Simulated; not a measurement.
## Single-point calculation, with input and output: LaPt₂Si₂

LaPt₂Si₂ (10 atoms in the cell), computed with DFT, PBE, plane waves, PAW, no spin polarisation.

The structure derives from a Materials Project entry. Figures and captions count atoms from 1; the log counts them from 0 in places.

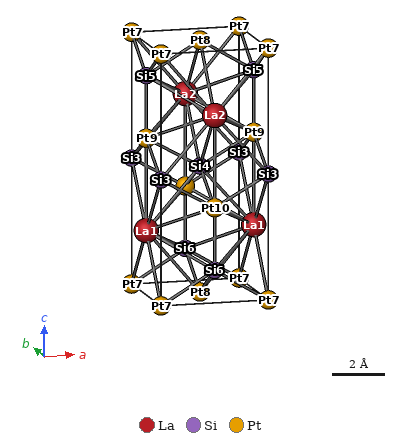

Fig. 1: The structure as given in the input (ball-and-stick view of the cell of the calculation, seen slightly off an axis; atoms are numbered from 1 in the order of the input).

### Input
```yaml
crystal:
  lattice:
    - [4.3077353526, 0.0, 0.0]
    - [0.0, 4.3077353526, 0.0]
    - [0.0, 0.0, 9.9485552158]
  atoms:
    - { symbol: La, position: [0.0, 0.5, 0.255634589] }
    - { symbol: La, position: [0.5, 0.0, 0.744365411] }
    - { symbol: Si, position: [0.0, 0.0, 0.5] }
    - { symbol: Si, position: [0.5, 0.5, 0.5] }
    - { symbol: Si, position: [0.0, 0.5, 0.87057097] }
    - { symbol: Si, position: [0.5, 0.0, 0.12942903] }
    - { symbol: Pt, position: [0.0, 0.0, 0.0] }
    - { symbol: Pt, position: [0.5, 0.5, 0.0] }
    - { symbol: Pt, position: [0.0, 0.5, 0.6222698576] }
    - { symbol: Pt, position: [0.5, 0.0, 0.3777301424] }
basis:
  ecutwfc: 240.0
kpoints:
  mp_grid: { grid: [8, 8, 4] }
  band_path:
    path:
      - [[0.0, 0.0, 0.0], [0.0, 0.5, 0.0], [0.5, 0.5, 0.0], [0.0, 0.0, 0.0], [0.0, 0.0, 0.5], [0.0, 0.5, 0.5], [0.5, 0.5, 0.5], [0.0, 0.0, 0.5]]
      - [[0.0, 0.5, 0.0], [0.0, 0.5, 0.5]]
      - [[0.5, 0.5, 0.0], [0.5, 0.5, 0.5]]
    npoints: 14
hamiltonian:
  xc: pbe
scf:
  occupations: { method: fermi_dirac, width: 0.15 }
  n_extra_bands: 25
output:
  forces: true
  stress: true
  eigenvalues: true
  populations: true
  dos: { projected: true, de: 0.02, nscf_kmesh: { grid: [12, 12, 6] } }
  bader: true
  write_density: true
  write_potential: true
  elf: true
  volumetric_format: npy
```

Run on 1 thread of Arm Neoverse V1, 24 GiB of memory available, shared host.

Run as:
```bash
dft run input.yaml --threads 1 --pin off --max-ram 2560MiB --backend cpu --events-out ev --progress --plain --runs-dir out
```

### Output
```
Warning: basis.ecutwfc = 240 eV is below the records' recommended 420 eV, and the density's cutoff is lower with it unless basis.ecutrho_ratio is high enough to keep the records' density cutoff: compare with a run at a higher cutoff
La: projections on atomic orbitals take those of the free atom [Kr 4d10] 4f0 5s2 5p6 5d1 6s2, of charge +0.00 (hamiltonian.pseudopotentials.projection_atoms); the dataset's partial waves leave at most 1.9e-5 of an orbital's norm unspanned inside its sphere
scf.n_extra_bands = 25 over 55 filled bands (N_el = 110.0): the run solves 80 bands
Engine: dft, aarch64-unknown-linux-gnu
Pseudopotentials: kind: paw
Pseudopotential: La, paw, valence charge 11, recommended cutoff 420 eV (normal), La.paw
Pseudopotential: Si, paw, valence charge 4, recommended cutoff 420 eV (normal), Si.paw
Pseudopotential: Pt, paw, valence charge 18, recommended cutoff 420 eV (normal), Pt.paw
Functional definition: PBE
  parameter kappa = 0.804
  parameter beta = 0.06672455060314922
  exchange = pbe_x(kappa = kappa, mu = beta*pi^2/3)
  correlation = pbe_c(beta = beta)
Crystal: 10 atoms, lattice volume = 184.611 Å³
Basis set: ecut = 240 eV, 1577 PW (Γ), exchange–correlation on 48×48×108 points (8 copies of the dense FFT grid, shifted against one another)
Bands: 80, of which v1, the nominal top of the filled ones, is band 55 counted from 1 (54 counted from 0)
Symmetry: 16 space group operations
Space group: P4/nmm (ITA 129), of the structure as read, at distance tolerance 5.7e-5 Å
k-points: 45 of 256
Non-local potential: La, projectors of the file, l = 0: 3, l = 1: 2, l = 2: 2, l = 3: 3
Non-local potential: Si, projectors of the file, l = 0: 2, l = 1: 2, l = 2: 2
Non-local potential: Pt, projectors of the file, l = 0: 3, l = 1: 2, l = 2: 2, l = 3: 1
PAW form: soft (Blöchl's): semilocal exchange-correlation on the pseudo side does not see the compensation charge
PAW one-centre angular grid: La, 590 points (default); XC on 64 Gauss nodes
PAW one-centre angular grid: Si, 110 points (default); XC on 64 Gauss nodes
PAW one-centre angular grid: Pt, 590 points (default); XC on 64 Gauss nodes
Initial density: superposition of atomic densities (neutral atoms: chi_scale 0, normalization atom), corrected by the library's trained network
Initial wavefunctions: pseudopotential atomic-orbital guess
Functional: x = pbe(κ = 0.804, μ = 0.2195149727645171), c = pbe(β = 0.06672455060314922)
SCF iter   1: F=—  HF=-65136.950398 eV  |F-HF|=—  |Δ(HF+E_count)|=         —  Δρ=3.40e-2  dr2=1.06e0  ethr=1.77e-3  ⟨swp⟩=5.3  Hψ=13189  notcnv=0  defer=16
preconditioner: auto → Kerker (q_TF=auto, 2.503 Å⁻¹)  [metal: Δε(μ)=0.013 eV  Ē_g=8.928 eV  σ=0.150 eV  W_gap=0.02  n_scr=54 (ndim 8)  ℏωp=23.5 eV  f_vac=0.000  D(μ)=5.06/eV (n_scr^D=38)]
SCF iter   2: F=—  HF=-65136.708790 eV  |F-HF|=—  |Δ(HF+E_count)|=   2.42e-1  Δρ=1.59e-2  dr2=1.57e-1  ethr=9.67e-4  ⟨swp⟩=2.4  Hψ=6447  notcnv=0  defer=5
SCF iter   3: F=—  HF=-65136.671487 eV  |F-HF|=—  |Δ(HF+E_count)|=   3.73e-2  Δρ=3.15e-3  dr2=1.05e-2  ethr=1.43e-4  ⟨swp⟩=2.0  Hψ=6020  notcnv=0  defer=5
SCF iter   4: F=—  HF=-65136.671124 eV  |F-HF|=—  |Δ(HF+E_count)|=   3.62e-4  Δρ=2.46e-4  dr2=9.44e-5  ethr=9.56e-6  ⟨swp⟩=2.2  Hψ=5380  notcnv=0  defer=5
SCF iter   5: F=—  HF=-65136.669206 eV  |F-HF|=—  |Δ(HF+E_count)|=   1.92e-3  Δρ=3.97e-5  dr2=5.23e-6  ethr=8.58e-8  ⟨swp⟩=2.2  Hψ=4783  notcnv=0  defer=6
SCF iter   6: F=—  HF=-65136.669205 eV  |F-HF|=—  |Δ(HF+E_count)|=   2.59e-7  Δρ=1.03e-5  dr2=6.10e-7  ethr=4.76e-9  ⟨swp⟩=2.6  Hψ=4864  notcnv=0  defer=6
SCF iter   7: F=-65136.669205 eV  HF=-65136.669205 eV  |F-HF|=1.69e-8  |Δ(HF+E_count)|=   4.04e-8  Δρ=2.58e-6  dr2=2.43e-8  ethr=9.09e-11  ⟨swp⟩=8.2  Hψ=18448  notcnv=0
SCF 1 converged in 7 iterations: F = -65136.669205 eV  dr2 = 2.43e-8
  greatest PAW one-centre occupation: 1.004 electrons in one spin orbital (limit 2), on the Pt atom at site 7 (counted from 0), in its partial waves of l = 1
NSCF: frozen V_eff on 129 k-points
NSCF: frozen V_eff on 112 k-points
SCF converged after 7 iterations
Free energy (F): -65136.669205 eV
Harris-Foulkes:  -65136.669205 eV  (|F-HF|=1.69e-8)
Internal energy: -65136.309023 eV  (E = F + TS)
E sigma→0 (E₀):  -65136.489114 eV
Entropy (-TS):   -0.360182 eV (-36.018 meV/atom)
Fermi energy:    15.378293 eV
--- Per-component energies (eV) ---
  E_band       = -982.960786
  E_kinetic    = 3146.019795
  E_local      = -9978.949931  (includes V_loc(G=0)·N_el)
  E_nonlocal   = 1027.997109
  E_hartree    = 3903.588922
  E_xc         = -1564.833366
  E_vxc        = -1717.900840  (∫ρ·V_xc dr)
  E_paw        = -50677.011447  (= ΣΔE_a)
  E_vpaw       = -1267.300984  (= ΣTr[D̂ρ^β])
  E_aug_tail   = 0.006718  (compensation charges beyond the density's cutoff)
  E_ewald      = -10993.126821
  E_smearing   = -0.360182  (= −TS)
  E_closure    = -0.000000  (closes the sum)
  Σ components = -65136.669205   (vs F -65136.669205, Δ=0.00e0)
--- Forces (eV/Å), atoms counted from 1 ---
  atom   1  La     0.00000000     0.00000000    -0.00029355
  atom   2  La     0.00000000     0.00000000     0.00029355
  atom   3  Si     0.00000000     0.00000000    -0.00000000
  atom   4  Si     0.00000000     0.00000000     0.00000000
  atom   5  Si     0.00000000     0.00000000     0.00032338
  atom   6  Si     0.00000000     0.00000000    -0.00032338
  atom   7  Pt     0.00000000     0.00000000    -0.00000000
  atom   8  Pt     0.00000000     0.00000000     0.00000000
  atom   9  Pt     0.00000000     0.00000000     0.00041327
  atom  10  Pt     0.00000000     0.00000000    -0.00041327
  max |Σ_I F_I| component: 4.15e-17 eV/Å
--- Stress (GPa, compression-positive) ---
       -0.008058       0.000000       0.000000
        0.000000      -0.008058       0.000000
        0.000000       0.000000       0.009671
  P = ⅓ Tr σ = -0.0021 GPa (-0.021 kbar)
--- Band table (eV; the first three rows and the last of 45) ---
  k-point 0: bands = ["-84.5484", "-84.5442", "-84.1779", "-84.1676", "-38.4199", "-38.4191", "-38.4191", "-38.3946", "-38.3848", "-38.3848", "-38.0888", "-38.0888", "-38.0458", "-38.0458", "-38.0197", "-38.0038", "-16.9991", "-16.9961", "-1.0524", "-0.8940", "-0.6509", "-0.6509", "-0.6478", "-0.6478", "4.2370", "5.4637", "6.4674", "7.8335", "9.1707", "9.4838", "9.6001", "9.6001", "10.0099", "10.0112", "10.1884", "10.2241", "10.2241", "11.1025", "11.4391", "11.4391", "11.4921", "11.6684", "11.8885", "11.9061", "11.9061", "12.8882", "12.9872", "13.1984", "14.1577", "14.1577", "14.3203", "14.5009", "14.5009", "15.7676", "15.7889", "16.2945", "16.9891", "16.9891", "17.1955", "17.2085", "17.2085", "17.5614", "17.5805", "17.8424", "17.9500", "17.9500", "17.9782", "17.9789", "18.0270", "18.1598", "18.1598", "18.2983", "18.2983", "18.3472", "18.9643", "19.0187", "19.0187", "19.1649", "19.1875", "19.5708"]
  k-point 1: bands = ["-84.5469", "-84.5446", "-84.1750", "-84.1692", "-38.4175", "-38.4175", "-38.3958", "-38.3958", "-38.3941", "-38.3838", "-38.1077", "-38.1077", "-38.0373", "-38.0373", "-37.9964", "-37.9923", "-16.9995", "-16.9947", "-1.0280", "-0.9151", "-0.6533", "-0.6533", "-0.6464", "-0.6464", "4.3387", "5.2717", "6.5598", "7.8365", "9.0996", "9.5676", "9.5676", "9.5968", "9.9806", "10.0046", "10.1928", "10.3024", "10.3024", "11.0760", "11.3756", "11.3756", "11.5765", "11.6558", "11.9168", "12.0089", "12.0089", "12.3455", "12.9999", "13.9938", "14.1071", "14.1071", "14.2602", "14.4276", "14.4276", "15.6381", "15.8954", "16.2716", "16.6577", "17.1561", "17.1561", "17.2034", "17.3277", "17.3277", "17.5610", "17.8528", "17.8528", "17.9045", "18.0043", "18.0171", "18.0833", "18.1444", "18.1444", "18.3158", "18.4350", "18.4350", "18.9654", "19.0078", "19.0078", "19.1596", "19.4022", "19.5559"]
  k-point 2: bands = ["-84.5456", "-84.5425", "-84.1760", "-84.1647", "-38.4167", "-38.4167", "-38.3834", "-38.3834", "-38.3764", "-38.3729", "-38.0991", "-38.0991", "-38.0334", "-38.0334", "-38.0155", "-37.9434", "-16.9969", "-16.9940", "-0.9900", "-0.9475", "-0.6523", "-0.6523", "-0.6443", "-0.6443", "4.4884", "5.0486", "6.6352", "7.8382", "9.0284", "9.5521", "9.5521", "9.7518", "9.9409", "9.9840", "10.1943", "10.4063", "10.4063", "11.0805", "11.3002", "11.3002", "11.6546", "11.8141", "11.8930", "12.0205", "12.0700", "12.0700", "13.0269", "14.0621", "14.0621", "14.2685", "14.3724", "14.3724", "14.8425", "15.5689", "15.7421", "15.9471", "16.2854", "17.0885", "17.4000", "17.4000", "17.4873", "17.5359", "17.5359", "17.6221", "17.6221", "17.9248", "18.0752", "18.0890", "18.1114", "18.1561", "18.1561", "18.3477", "18.6723", "18.6723", "18.9731", "19.0162", "19.0162", "19.1655", "19.3440", "19.5280"]
  k-point 44: bands = ["-84.5466", "-84.5466", "-84.1732", "-84.1732", "-38.4083", "-38.4083", "-38.4021", "-38.4021", "-38.3970", "-38.3970", "-38.1119", "-38.1119", "-38.0197", "-38.0197", "-38.0136", "-38.0136", "-16.9696", "-16.9696", "-0.9004", "-0.9004", "-0.8961", "-0.8961", "-0.8413", "-0.8413", "6.6588", "6.6588", "6.7762", "6.7762", "8.8397", "8.8397", "8.9210", "8.9210", "11.1254", "11.1254", "11.2688", "11.2688", "11.3246", "11.3246", "11.3407", "11.3407", "11.4177", "11.4177", "11.8661", "11.8661", "12.0943", "12.0943", "12.4875", "12.4875", "12.5713", "12.5713", "13.4604", "13.4604", "13.6276", "13.6276", "14.1826", "14.1826", "14.7761", "14.7761", "17.7945", "17.7945", "17.8166", "17.8166", "17.9408", "17.9408", "18.0131", "18.0131", "18.0464", "18.0464", "18.0831", "18.0831", "18.1218", "18.1218", "18.8844", "18.8844", "19.7013", "19.7013", "20.6630", "20.6630", "20.6828", "20.6828"]
--- Löwdin populations: 10 sites ---
  site symbol       q [e]
     0     La     10.9784
     1     La     10.9784
     2     Si      4.1259
     3     Si      4.1259
     4     Si      4.2350
     5     Si      4.2350
     6     Pt     17.6679
     7     Pt     17.6679
     8     Pt     17.6135
     9     Pt     17.6135
  spilling = 0.006899 (of n_electrons = 110.000000)
--- Bader charges: 10 sites ---
  site symbol  charge [e]  shift [e]
     0     La      1.6264     0.0000
     1     La      1.6264     0.0000
     2     Si      0.4157     0.0021
     3     Si      0.4157     0.0021
     4     Si      0.3197     0.0020
     5     Si      0.3197     0.0020
     6     Pt     -0.9306     0.0017
     7     Pt     -0.9306     0.0017
     8     Pt     -1.4312     0.0024
     9     Pt     -1.4312     0.0024
  estimated error of the sums over rays = 1.1e-3 e
```

### File bader_charges.tsv
```
# site	symbol	x_ang	y_ang	z_ang	partial_charge_e	electrons	volume_ang3	relative_density_drop	shared_charge_e	partial_wave_shift_e
# quadrature_error_electrons = 1.1e-3
0	La	0.0000	2.1539	2.5432	1.62636	55.37364	19.86	-	1.62636	0.00000
1	La	2.1539	0.0000	7.4054	1.62637	55.37363	19.86	-	1.62637	0.00000
2	Si	0.0000	0.0000	4.9743	0.41574	13.58426	13.63	-	0.41574	0.00209
3	Si	2.1539	2.1539	4.9743	0.41573	13.58427	13.63	-	0.41573	0.00209
4	Si	0.0000	2.1539	8.6609	0.31974	13.68026	14.21	-	0.31974	0.00200
5	Si	2.1539	0.0000	1.2876	0.31974	13.68026	14.21	-	0.31974	0.00200
6	Pt	0.0000	0.0000	0.0000	-0.93061	78.93061	21.48	-	-0.93061	0.00168
7	Pt	2.1539	2.1539	0.0000	-0.93062	78.93062	21.48	-	-0.93062	0.00168
8	Pt	0.0000	2.1539	6.1907	-1.43122	79.43122	23.12	-	-1.43122	0.00241
9	Pt	2.1539	0.0000	3.7579	-1.43125	79.43125	23.13	-	-1.43125	0.00241
```

### Summary

| quantity | value |
| --- | --- |
| outcome | converged |
| space group (tolerance 0.01 Å) | P4/nmm (129) |
| electrons treated | 110 |
| free energy | −65136.6692 eV |
| Fermi energy | 15.378 eV |
| gap on the k-point mesh | none (metallic) |
| pressure | 0.00 GPa |
| largest force (length of the vector) | under 0.001 eV/Å |
| wall time | 2.9 min |
| peak memory | 0.69 GiB |

### Notes

These settings are looser than, or depart from, a standard set-up, so the numbers are not reference values for this system. Results for this metal are sensitive to the k-point mesh. The program warns: the cutoff is below the recommended one. Spin–orbit coupling is left out, which matters for Pt.
